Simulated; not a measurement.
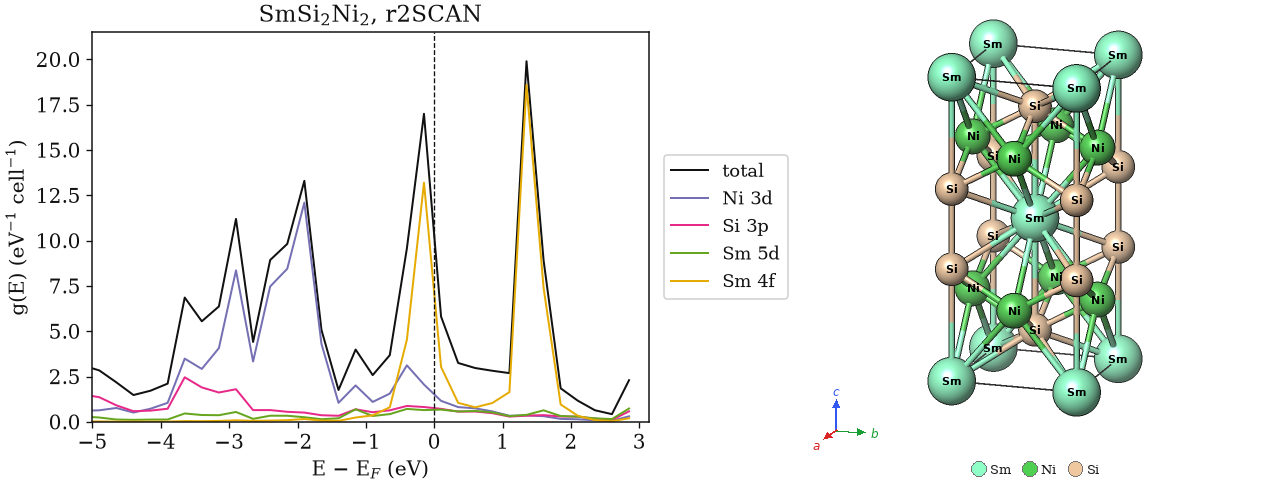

Density of states, beside the structure. Energies are counted from the Fermi level. The partial curves are projected on Löwdin-orthogonalised atomic shells.

System: SmSi$_{2}$Ni$_{2}$, space group I4/mmm (No. 139), 5 atoms in the cell, a database entry, rescaled.

Level of theory: DFT with r2SCAN, PAW plane waves, no spin polarisation, 6×6×6 k mesh, 500 eV cutoff.

**What is the density of states at the Fermi level?**

It is a metal. The density of states at the Fermi level isn't well fixed here: it changes fast, and within 0.3 eV it runs from 3.8 to 17 per eV and cell.

**Where is the centre of the Ni 3d band?**

Over the range shown, the centre of the Ni 3d weight lies 2.1 eV below the Fermi level, and about 90 % of the shell is filled.

The open f shell carries no moment in this run, so this isn't likely the ground state. This magnetic state lies 979 meV an atom above the lowest one found. Spin-orbit coupling is left out, which matters for Sm.

Run time: the run behind this (5 atoms in its input) needed 1.7 min of wall time on one thread (processor not recorded). The program was a development build.
